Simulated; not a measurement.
**Run report: Ca₃PbO, single-point calculation**

System: Ca₃PbO (Pm-3m, 5 atoms in the cell).
Method: DFT r2SCAN, scalar-relativistic, plane waves, PAW, no spin polarisation.

The structure derives from an entry of the Crystallography Open Database. It belongs to a series of runs on one base structure; here: the database's cell and atoms. Figures and captions count atoms from 1; the log counts them from 0 in places.

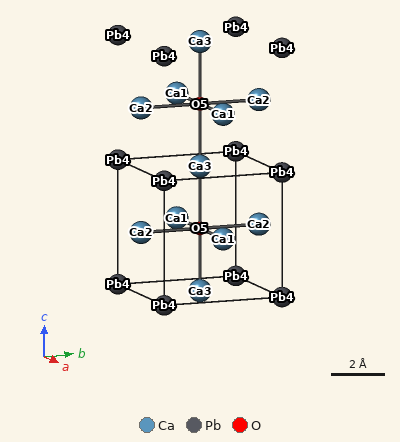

Fig. 1: The input geometry (ball-and-stick view of the cell of the calculation, repeated 1 × 1 × 2, seen slightly off an axis; atoms are numbered from 1 in the order of the input). An atom can appear more than once, as a periodic image.

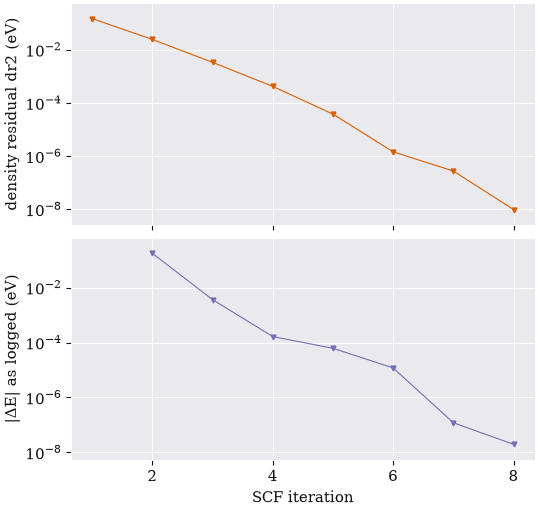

Fig. 2: Convergence of the self-consistent field: density residual dr2 and size of the energy change against the SCF iteration. The residual falls at every step.

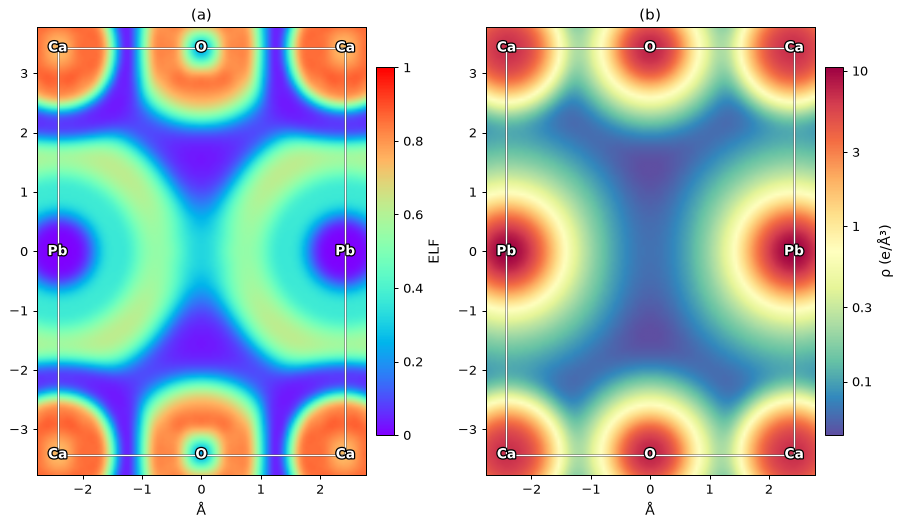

Fig. 3: (a) ELF; (b) valence charge density (pseudo) on the (11̄0) plane of the conventional cell. Atoms in the plane: Ca, Pb and O. Ca–Pb (3.43 Å): ρ is about 0.13 e/Å³ halfway, with its minimum of 0.11 e/Å³ about 1.5 Å from Ca; the ELF peaks at about 0.55 in the valence shell of Pb, 1.6 Å from its nucleus, and drops to about 0.05 between the two atoms (a largely ionic contact). Away from the nuclei the density in this plane falls to 0.05 e/Å³ at its lowest. The strong features right at Ca lie inside the PAW spheres (semicore, d or f shells) and say nothing about bonding. The fields are those of the smooth PAW valence density.

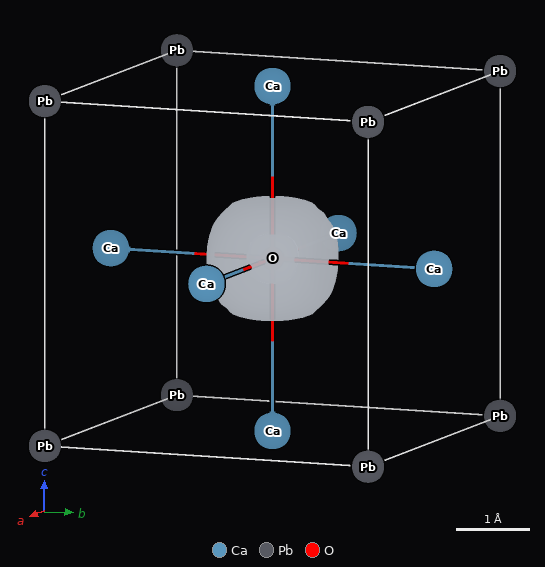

Fig. 4: Isosurface of the ELF at 0.7 (grey), seen at an oblique angle. Only the valence region is drawn (cores and ρ < 0.01 e/Å³ removed). Sticks mark near contacts. The outline is the cell set on symmetry axes. Along the contacts the grid gives the following. Ca–O (2.42 Å): the ELF is about 0.05 at the midpoint, which marks a largely ionic contact. Ca–Pb (3.43 Å): the ELF peaks at about 0.55 in the valence shell of Pb, 1.6 Å from its nucleus, and drops to about 0.05 between the two atoms (a largely ionic contact).

The input and output of the run follow.

Input:
```yaml
crystal:
  lattice:
    - [4.847, 0.0, 0.0]
    - [0.0, 4.847, 0.0]
    - [0.0, 0.0, 4.847]
  atoms:
    - { symbol: Ca, position: [0.0, 0.5, 0.5] }
    - { symbol: Ca, position: [0.5, 0.0, 0.5] }
    - { symbol: Ca, position: [0.5, 0.5, 0.0] }
    - { symbol: Pb, position: [0.0, 0.0, 0.0] }
    - { symbol: O, position: [0.5, 0.5, 0.5] }
basis:
  ecutwfc: 500
kpoints:
  mp_grid: { grid: [8, 8, 8] }
hamiltonian:
  xc: r2scan
scf:
  occupations: { method: gaussian, width: 0.01 }
output:
  forces: true
  stress: true
  eigenvalues: true
  populations: true
  write_density: true
  write_potential: true
  elf: true
  volumetric_format: npy
```

Launched with:
```bash
dft run input.yaml --threads 1 --pin off --max-ram 2560MiB --backend cpu --events-out ev --progress --plain --runs-dir out
```

Output:
```
Engine: dft, aarch64-unknown-linux-gnu
Pseudopotentials: kind: paw
Pseudopotential: Ca, paw, valence charge 10, recommended cutoff 500 eV (meta_gga), Ca.paw
Pseudopotential: Pb, paw, valence charge 14, recommended cutoff 500 eV (meta_gga), Pb.paw
Pseudopotential: O, paw, valence charge 6, recommended cutoff 500 eV (meta_gga), O.paw
Functional definition: r2SCAN
  parameter k0 = 0.174
  parameter k1 = 0.065
  parameter a1 = 4.9479
  exchange = r2scan_x(k0 = k0, k1 = k1, a1 = a1)
  correlation = r2scan_c
Crystal: 5 atoms, lattice volume = 113.873 Å³
Basis set: ecut = 500 eV, 2945 PW (Γ), exchange–correlation on 144×144×144 points (64 copies of the dense FFT grid, shifted against one another)
Bands: 30, of which v1, the nominal top of the filled ones, is band 25 counted from 1 (24 counted from 0)
Symmetry: 48 space group operations
Space group: Pm-3m (ITA 221), of the structure as read, at distance tolerance 4.8e-5 Å
k-points: 35 of 512
Non-local potential: Ca, projectors of the file, l = 0: 3, l = 1: 2, l = 2: 2
Non-local potential: Pb, projectors of the file, l = 0: 2, l = 1: 2, l = 2: 2, l = 3: 2
Non-local potential: O, projectors of the file, l = 0: 2, l = 1: 2, l = 2: 1
PAW form: soft (Blöchl's): semilocal exchange-correlation on the pseudo side does not see the compensation charge
PAW frozen core: Ca, regenerated for the run's functional (the file was generated under x = pbe(κ = 0.804, μ = 0.2195149727645171), c = pbe(β = 0.06672455060314922))
PAW frozen core: Pb, regenerated for the run's functional (the file was generated under x = pbe(κ = 0.804, μ = 0.2195149727645171), c = pbe(β = 0.06672455060314922))
PAW frozen core: O, regenerated for the run's functional (the file was generated under x = pbe(κ = 0.804, μ = 0.2195149727645171), c = pbe(β = 0.06672455060314922))
PAW one-centre angular grid: Ca, 302 points (default); XC on 160 Gauss nodes
PAW one-centre angular grid: Pb, 590 points (default); XC on 160 Gauss nodes
PAW one-centre angular grid: O, 302 points (default); XC on 160 Gauss nodes
Initial density: superposition of atomic densities (neutral atoms: chi_scale 0, normalization atom), corrected by the library's trained network
Initial wavefunctions: pseudopotential atomic-orbital guess
Functional: x = r2scan, c = r2scan; τ floored in thin density (d = 2e-4 eV/Å³)
SCF iter   1: F=—  HF=-17960.507447 eV  |F-HF|=—  |Δ(HF+E_count)|=         —  Δρ=9.20e-3  dr2=1.49e-1  dr2_τ=7.94e-2  ethr=1.77e-3  ⟨swp⟩=10.2  Hψ=5586  notcnv=0
preconditioner: auto → Resta (q_TF=auto, 2.379 Å⁻¹)  ε∞=3.1  [insulator: Δε(μ)=0.290 eV  Ē_g=11.724 eV  σ=0.010 eV  W_gap=1.00  n_scr=26 (ndim 8)  ℏωp=17.0 eV  f_vac=0.000  D(μ)=0.00/eV (n_scr^D=0)  ε∞_Penn≈3.1]
SCF iter   2: F=—  HF=-17960.684136 eV  |F-HF|=—  |Δ(HF+E_count)|=   1.77e-1  Δρ=4.21e-3  dr2=2.45e-2  dr2_τ=2.26e-3  ethr=2.99e-4  ⟨swp⟩=3.0  Hψ=2025  notcnv=0  defer=35
SCF iter   3: F=—  HF=-17960.680488 eV  |F-HF|=—  |Δ(HF+E_count)|=   3.65e-3  Δρ=1.46e-3  dr2=3.37e-3  dr2_τ=4.53e-4  ethr=4.91e-5  ⟨swp⟩=4.0  Hψ=2165  notcnv=0  defer=35
SCF iter   4: F=—  HF=-17960.680323 eV  |F-HF|=—  |Δ(HF+E_count)|=   1.65e-4  Δρ=7.03e-4  dr2=4.20e-4  dr2_τ=6.66e-5  ethr=6.74e-6  ⟨swp⟩=2.4  Hψ=1625  notcnv=0  defer=35
SCF iter   5: F=—  HF=-17960.680384 eV  |F-HF|=—  |Δ(HF+E_count)|=   6.17e-5  Δρ=1.68e-4  dr2=3.81e-5  dr2_τ=2.31e-6  ethr=8.40e-7  ⟨swp⟩=2.0  Hψ=1610  notcnv=0  defer=35
SCF iter   6: F=—  HF=-17960.680396 eV  |F-HF|=—  |Δ(HF+E_count)|=   1.19e-5  Δρ=3.12e-5  dr2=1.45e-6  dr2_τ=8.64e-8  ethr=7.63e-8  ⟨swp⟩=2.1  Hψ=1508  notcnv=0  defer=34
SCF iter   7: F=—  HF=-17960.680396 eV  |F-HF|=—  |Δ(HF+E_count)|=   1.20e-7  Δρ=1.26e-5  dr2=2.76e-7  dr2_τ=7.48e-9  ethr=2.89e-9  ⟨swp⟩=2.0  Hψ=1256  notcnv=0  defer=34
SCF iter   8: F=-17960.680396 eV  HF=-17960.680396 eV  |F-HF|=3.25e-9  |Δ(HF+E_count)|=   1.97e-8  Δρ=2.78e-6  dr2=9.79e-9  dr2_τ=5.60e-10  ethr=2.00e-10  ⟨swp⟩=14.9  Hψ=7084  notcnv=0
SCF 1 converged in 8 iterations: F = -17960.680396 eV  dr2 = 9.79e-9
  greatest PAW one-centre occupation: 0.995 electrons in one spin orbital (limit 2), on the Ca atom at site 0 (counted from 0), in its partial waves of l = 0
SCF converged after 8 iterations
Free energy (F): -17960.680396 eV
Harris-Foulkes:  -17960.680396 eV  (|F-HF|=3.25e-9)
Internal energy: -17960.680396 eV  (E = F + TS)
E sigma→0 (E₀):  -17960.680396 eV
Fermi energy:    9.843483 eV
--- Per-component energies (eV) ---
  E_band       = -459.494306
  E_kinetic    = 1305.648724
  E_local      = -3464.292725  (includes V_loc(G=0)·N_el)
  E_nonlocal   = 586.522881
  E_hartree    = 1234.269400
  E_xc         = -692.857923
  E_vxc        = -834.530997  (∫ρ·V_xc dr)
  E_paw        = -13190.651952  (= ΣΔE_a)
  E_vpaw       = -574.014737  (= ΣTr[D̂ρ^β])
  E_aug_tail   = 0.001036  (compensation charges beyond the density's cutoff)
  E_vtau       = 52.632615  (kinetic-family band-sum trace: ∫τ·v_τ [+ j·A + Jᵃ·Aᵃ] dr)
  E_ewald      = -3739.591403
  E_core_change = 0.271566  (= ΣΔE_core)
  E_smearing   = -0.000000  (= −TS)
  E_closure    = -0.000000  (closes the sum)
  Σ components = -17960.680396   (vs F -17960.680396, Δ=0.00e0)
--- Forces (eV/Å), atoms counted from 1 ---
  atom   1  Ca     0.00000000    -0.00000000    -0.00000000
  atom   2  Ca     0.00000000    -0.00000000     0.00000000
  atom   3  Ca     0.00000000    -0.00000000    -0.00000000
  atom   4  Pb    -0.00000000     0.00000000     0.00000000
  atom   5  O      0.00000000    -0.00000000    -0.00000000
  max |Σ_I F_I| component: 7.88e-29 eV/Å
--- Stress (GPa, compression-positive) ---
       -0.363005       0.000000       0.000000
        0.000000      -0.363005       0.000000
        0.000000       0.000000      -0.363005
  P = ⅓ Tr σ = -0.3630 GPa (-3.630 kbar)
--- Band table (eV; the first three rows and the last of 35) ---
  k-point 0: bands = ["-33.5782", "-33.4996", "-33.4996", "-13.8938", "-13.8938", "-13.8938", "-13.6750", "-13.6750", "-13.6750", "-13.5413", "-13.5413", "-13.5413", "-10.3949", "-6.9508", "-6.9508", "-6.9508", "-6.9433", "-6.9433", "0.5268", "5.2516", "5.2516", "5.2516", "9.7440", "9.7440", "9.7440", "9.9428", "9.9428", "10.7486", "10.7486", "10.7486"]
  k-point 1: bands = ["-33.5755", "-33.5022", "-33.4996", "-13.8947", "-13.8862", "-13.8862", "-13.6778", "-13.6778", "-13.6765", "-13.5741", "-13.5467", "-13.5467", "-10.3388", "-6.9507", "-6.9495", "-6.9495", "-6.9421", "-6.9406", "0.5869", "5.1241", "5.2382", "5.2382", "8.6381", "9.4929", "9.4929", "10.0568", "10.5381", "10.7956", "11.1091", "11.1091"]
  k-point 2: bands = ["-33.5680", "-33.5093", "-33.4995", "-13.8959", "-13.8656", "-13.8656", "-13.6864", "-13.6864", "-13.6801", "-13.6507", "-13.5599", "-13.5599", "-10.2064", "-6.9505", "-6.9465", "-6.9465", "-6.9392", "-6.9341", "0.7417", "4.8386", "5.2062", "5.2062", "7.4773", "9.1325", "9.1325", "10.3746", "10.9234", "11.0083", "11.7847", "11.7847"]
  k-point 34: bands = ["-33.5245", "-33.5245", "-33.5245", "-14.4888", "-13.8630", "-13.8630", "-13.8630", "-13.5657", "-13.5657", "-13.5657", "-13.5106", "-13.5106", "-9.4483", "-6.9566", "-6.9566", "-6.9566", "-6.9165", "-6.9165", "1.3186", "4.1434", "4.1434", "4.1434", "7.9215", "7.9215", "7.9215", "11.0434", "11.0434", "11.0434", "12.6261", "12.6261"]
--- Löwdin populations: 5 sites ---
  site symbol       q [e]
     0     Ca      8.4358
     1     Ca      8.4358
     2     Ca      8.4358
     3     Pb     16.3574
     4      O      7.3911
  spilling = 0.018884 (of n_electrons = 50.000000)
```

File populations.tsv:
```
# site	symbol	l	j	q
# orbitals = lowdin
# n_electrons = 50.000000
# spilling = 0.018884
0	Ca	0_3S	-	1.984015
0	Ca	0_4S	-	0.460208
0	Ca	1_3P	-	5.991545
1	Ca	0_3S	-	1.984015
1	Ca	0_4S	-	0.460208
1	Ca	1_3P	-	5.991545
2	Ca	0_3S	-	1.984015
2	Ca	0_4S	-	0.460208
2	Ca	1_3P	-	5.991545
3	Pb	0_6S	-	1.735033
3	Pb	1_6P	-	4.634974
3	Pb	2_5D	-	9.987408
4	O	0_2S	-	1.894605
4	O	1_2P	-	5.496472
```

Results in brief:

- outcome: converged
- space group (tolerance 0.01 Å): Pm-3m (221)
- electrons treated: 50
- free energy: −17960.6804 eV
- Fermi energy: 9.843 eV
- gap on the k-point mesh: 0.20 eV
- pressure: −0.36 GPa
- largest force (length of the vector): under 0.001 eV/Å
- hardware: 1 thread of Arm Neoverse N1, 24 GiB of memory available, shared host
- wall time: 38 s
- peak memory: 0.61 GiB

Spin–orbit coupling is left out, which matters for Pb.
